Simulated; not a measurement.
# Formation energy of V_P in GaP

A P vacancy (V_P) in GaP (F4̄3m), in a supercell of 54 atoms. The total energies were computed with r²SCAN. Zero on the horizontal axis is the valence edge.

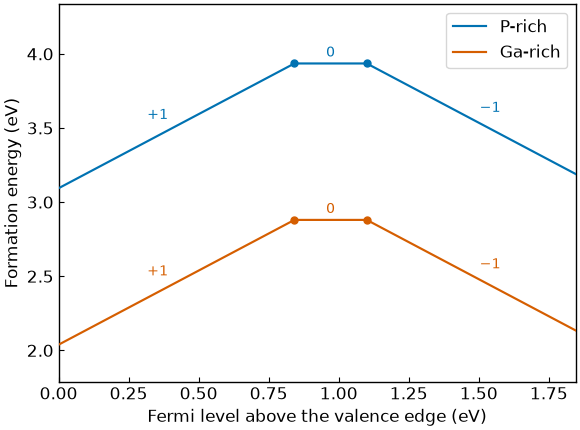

As the Fermi level rises through the gap, the lowest state goes +1 → 0 → −1. The transition levels are ε(+1/0) = 0.84 eV and ε(0/−1) = 1.10 eV above the valence edge. ε(+3/+1) lies less than 0.2 eV outside the gap, too little to rule it out inside. Going from P-rich to Ga-rich conditions lowers all formation energies by 1.06 eV and leaves the transition levels where they are. Each limit is set by that element alone; where another compound of these elements is stable, the true range is narrower. Charge states from +3 to −1 were run. The corrections for finite cell size reach 0.65 eV. The gap is 1.85 eV in r²SCAN, as a rule still less than the measured one.

Measured cost of this study's runs, whether or not they are used above, on shared hosts:

| run | level | formula | atoms | charge | k-mesh | cutoff | hardware | runs | wall time |
| --- | --- | --- | --- | --- | --- | --- | --- | --- | --- |
| cell relaxation | r2SCAN | GaP | 2 | 0 | 9×9×9 | 500 eV | 1 × NVIDIA GB200 (shared by up to 2 runs) with 32 threads of Arm Neoverse V2 | 1 | 1.6 s |
| SCF | r2SCAN | GaP | 2 | 0 | 9×9×9 | 500 eV | 1 × NVIDIA GB200 (shared by up to 2 runs) with 32 threads of Arm Neoverse V2 | 1 | 1 s |
| SCF | r2SCAN | GaP | 54 | 0 | 1×1×1 | 500 eV | 1 × NVIDIA GB200 (shared by up to 2 runs) with 32 threads of Arm Neoverse V2 | 2 | 1.4 s each |
| relaxation of atoms | r2SCAN | Ga27P26 | 53 | -1 to +3 | 2×2×2 | 500 eV | 1 × NVIDIA GB200 (shared by up to 2 runs) with 32 threads of Arm Neoverse V2 | 3 | 9.6 to 11 s each |
| relaxation of atoms | r2SCAN, spin-polarised | Ga27P26 | 53 | 0 to +2 | 2×2×2 | 500 eV | 1 × NVIDIA GB200 (shared by up to 2 runs) with 32 threads of Arm Neoverse V2 | 2 | 15 to 20 s each |
| relaxation of atoms | r2SCAN | GaP | 2 | 0 | 6×6×6 | 500 eV | 1 × NVIDIA GB200 (shared by up to 2 runs) with 32 threads of Arm Neoverse V2 | 1 | 2 s |
| SCF, from a saved state | r2SCAN | Ga27P26 | 53 | -1 to +3 | 2×2×2 | 500 eV | 1 × NVIDIA GB200 (shared by up to 2 runs) with 32 threads of Arm Neoverse V2 | 3 | 2.9 to 3.2 s each |
| SCF and fields at the nuclei, from a saved state | r2SCAN, spin-polarised | Ga27P26 | 53 | 0 to +2 | 2×2×2 | 500 eV | 1 × NVIDIA GB200 (shared by up to 2 runs) with 32 threads of Arm Neoverse V2 | 2 | 6.6 to 7 s each |
| SCF and bands | r2SCAN | GaP | 2 | 0 | 6×6×6 | 500 eV | 1 × NVIDIA GB200 (shared by up to 2 runs) with 32 threads of Arm Neoverse V2 | 1 | 1.8 s |
| place-levels (post-processing) | r2SCAN | Ga27P26 | 53 | 0 | – | – | 32 threads of Arm Neoverse V2 | 1 | 0.26 s |

Each time is that of one step. Some steps read the files of earlier runs, which need not all be listed here.
